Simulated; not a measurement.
# Single-point calculation, with input and output: InTe

System: InTe (Fm-3m, 2 atoms in the cell).
Method: DFT PBE, scalar-relativistic, plane waves, PAW, no spin polarisation.

The structure derives from an entry of the Crystallography Open Database.

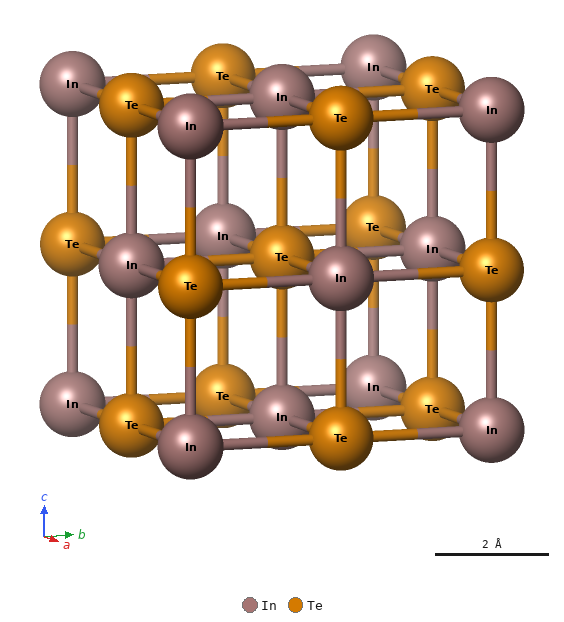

Figure 1. The input geometry (ball-and-stick view of the cell 4 times as large as that of the calculation, set on its symmetry axes, seen slightly off an axis). An atom can appear more than once, as a periodic image.

**The input**
```yaml
crystal:
  lattice:
    - [0.0, 2.8849998348, 2.8849998348]
    - [2.8849998348, 0.0, 2.8849998348]
    - [2.8849998348, 2.8849998348, 0.0]
  atoms:
    - { symbol: In, position: [0.0, 0.0, 0.0] }
    - { symbol: Te, position: [0.5, 0.5, 0.5] }
basis:
  ecutwfc: 420
  ecutrho_ratio: 4
kpoints:
  mp_grid: { grid: [8, 8, 8] }
hamiltonian:
  xc: pbe
scf:
  occupations: { method: gaussian, width: 0.05 }
output:
  forces: true
  stress: true
  eigenvalues: true
```

Machine: 4 threads of Arm Neoverse V2, 24 GiB of memory available, shared host.

Launch command:
```bash
dft run input.yaml --threads 4 --pin off --max-ram 8192MiB --backend cpu --events-out ev --progress --plain --runs-dir out
```

**What the program printed**
```
Engine: dft, aarch64-unknown-linux-gnu
Pseudopotentials: kind: paw
Pseudopotential: In, paw, valence charge 13, recommended cutoff 420 eV (normal), In.paw
Pseudopotential: Te, paw, valence charge 16, recommended cutoff 420 eV (normal), Te.paw
Functional definition: PBE
  parameter kappa = 0.804
  parameter beta = 0.06672455060314922
  exchange = pbe_x(kappa = kappa, mu = beta*pi^2/3)
  correlation = pbe_c(beta = beta)
Crystal: 2 atoms, lattice volume = 48.025 Å³
Basis set: ecut = 420 eV, 941 PW (Γ), exchange–correlation on 60×60×60 points (8 copies of the dense FFT grid, shifted against one another)
Bands: 19, of which v1, the nominal top of the filled ones, is band 15 counted from 1 (14 counted from 0)
Symmetry: 48 space group operations
Space group: Fm-3m (ITA 225), of the structure as read, at distance tolerance 3.6e-5 Å
k-points: 29 of 512
Non-local potential: In, projectors of the file, l = 0: 2, l = 1: 2, l = 2: 2, l = 3: 2
Non-local potential: Te, projectors of the file, l = 0: 2, l = 1: 2, l = 2: 2, l = 3: 2
PAW form: soft (Blöchl's): semilocal exchange-correlation on the pseudo side does not see the compensation charge
PAW one-centre angular grid: In, 590 points (default); XC on 64 Gauss nodes
PAW one-centre angular grid: Te, 590 points (default); XC on 64 Gauss nodes
Initial density: superposition of atomic densities (neutral atoms: chi_scale 0, normalization atom), corrected by the library's trained network
Initial wavefunctions: pseudopotential atomic-orbital guess
Functional: x = pbe(κ = 0.804, μ = 0.2195149727645171), c = pbe(β = 0.06672455060314922)
SCF iter   1: F=—  HF=-12577.697014 eV  |F-HF|=—  |Δ(HF+E_count)|=         —  Δρ=1.48e-3  dr2=4.91e-4  ethr=1.77e-3  ⟨swp⟩=6.0  Hψ=2804  notcnv=0
preconditioner: auto → none  [insulator: Δε(μ)=0.203 eV  Ē_g=15.272 eV  σ=0.050 eV  W_gap=0.66  n_scr=14 (ndim 8)  ℏωp=23.4 eV  f_vac=0.000  D(μ)=3.39/eV (n_scr^D=26)  ε∞_Penn≈3.3]
SCF iter   2: F=—  HF=-12577.695522 eV  |F-HF|=—  |Δ(HF+E_count)|=   1.49e-3  Δρ=6.43e-4  dr2=2.18e-4  ethr=1.69e-6  ⟨swp⟩=2.4  Hψ=1244  notcnv=0
SCF iter   3: F=—  HF=-12577.695498 eV  |F-HF|=—  |Δ(HF+E_count)|=   2.39e-5  Δρ=3.12e-4  dr2=2.02e-5  ethr=7.52e-7  ⟨swp⟩=2.6  Hψ=926  notcnv=0
SCF iter   4: F=—  HF=-12577.695517 eV  |F-HF|=—  |Δ(HF+E_count)|=   1.89e-5  Δρ=1.38e-4  dr2=6.99e-6  ethr=6.98e-8  ⟨swp⟩=2.0  Hψ=672  notcnv=0  defer=1
SCF iter   5: F=—  HF=-12577.695514 eV  |F-HF|=—  |Δ(HF+E_count)|=   2.54e-6  Δρ=4.74e-5  dr2=7.73e-7  ethr=2.41e-8  ⟨swp⟩=2.0  Hψ=942  notcnv=0
SCF iter   6: F=-12577.695514 eV  HF=-12577.695514 eV  |F-HF|=4.20e-8  |Δ(HF+E_count)|=   3.16e-7  Δρ=1.05e-5  dr2=3.84e-8  ethr=3.45e-10  ⟨swp⟩=5.1  Hψ=2751  notcnv=0
SCF 1 converged in 6 iterations: F = -12577.695514 eV  dr2 = 3.84e-8
  greatest PAW one-centre occupation: 0.998 electrons in one spin orbital (limit 2), on the Te atom at site 1 (counted from 0), in its partial waves of l = 2
SCF converged after 6 iterations
Free energy (F): -12577.695514 eV
Harris-Foulkes:  -12577.695514 eV  (|F-HF|=4.20e-8)
Internal energy: -12577.691261 eV  (E = F + TS)
E sigma→0 (E₀):  -12577.693388 eV
Entropy (-TS):   -0.004253 eV (-2.126 meV/atom)
Fermi energy:    13.516597 eV
--- Per-component energies (eV) ---
  E_band       = -195.638383
  E_kinetic    = 429.234607
  E_local      = -2022.870333  (includes V_loc(G=0)·N_el)
  E_nonlocal   = 57.260928
  E_hartree    = 1115.152531
  E_xc         = -343.246989
  E_vxc        = -208.277708  (∫ρ·V_xc dr)
  E_paw        = -8816.129821  (= ΣΔE_a)
  E_vpaw       = -681.279480  (= ΣTr[D̂ρ^β])
  E_aug_tail   = -0.000137  (compensation charges beyond the density's cutoff)
  E_ewald      = -2997.092047
  E_smearing   = -0.004253  (= −TS)
  E_closure    = -0.000000  (closes the sum)
  Σ components = -12577.695514   (vs F -12577.695514, Δ=0.00e0)
--- Forces (eV/Å), atoms counted from 1 ---
  atom   1  In    -0.00000000     0.00000000     0.00000000
  atom   2  Te     0.00000000    -0.00000000     0.00000000
  max |Σ_I F_I| component: 2.66e-29 eV/Å
--- Stress (GPa, compression-positive) ---
       19.478695      -0.000000       0.000000
        0.000000      19.478695      -0.000000
        0.000000       0.000000      19.478695
  P = ⅓ Tr σ = 19.4787 GPa (194.787 kbar)
--- Band table (eV; the first three rows and the last of 29) ---
  k-point 0: bands = ["-24.2971", "-24.2971", "-24.2872", "-24.2872", "-24.2872", "-1.8630", "-1.8630", "-1.8241", "-1.8241", "-1.8241", "-0.9397", "11.2214", "11.2214", "11.2214", "12.0967", "18.6503", "18.6503", "18.6503", "19.0428"]
  k-point 1: bands = ["-24.2969", "-24.2969", "-24.2870", "-24.2869", "-24.2869", "-1.8734", "-1.8734", "-1.8256", "-1.8173", "-1.8173", "-0.7640", "9.4345", "11.2547", "11.2547", "13.5669", "17.5984", "17.8656", "17.8656", "18.9246"]
  k-point 2: bands = ["-24.2965", "-24.2965", "-24.2866", "-24.2859", "-24.2859", "-1.9014", "-1.9014", "-1.8311", "-1.7978", "-1.7978", "-0.2643", "7.3532", "11.3657", "11.3657", "14.4058", "16.4178", "16.4178", "16.8330", "19.2836"]
  k-point 28: bands = ["-24.2975", "-24.2952", "-24.2856", "-24.2856", "-24.2826", "-2.1978", "-1.8909", "-1.8081", "-1.8081", "-1.7384", "1.9415", "6.8498", "7.5604", "7.5604", "13.9896", "15.9688", "18.5076", "18.5076", "22.6973"]
```

**Summary**

| quantity | value |
| --- | --- |
| outcome | converged |
| space group (tolerance 0.01 Å) | Fm-3m (225) |
| electrons treated | 29 |
| free energy | −12577.6955 eV |
| Fermi energy | 13.517 eV |
| gap on the k-point mesh | none (metallic) |
| pressure | 19.48 GPa |
| largest force (length of the vector) | under 0.001 eV/Å |
| peak memory | 0.34 GiB |

**Remarks**

The cell is under a pressure of 19.5 GPa at this level, so it is not at its equilibrium volume.

Run time: the PBE single point behind this (2 atoms in its input) took 0.48 s on 4 threads of Arm Neoverse V2. The machine was shared, and the program was a development build.
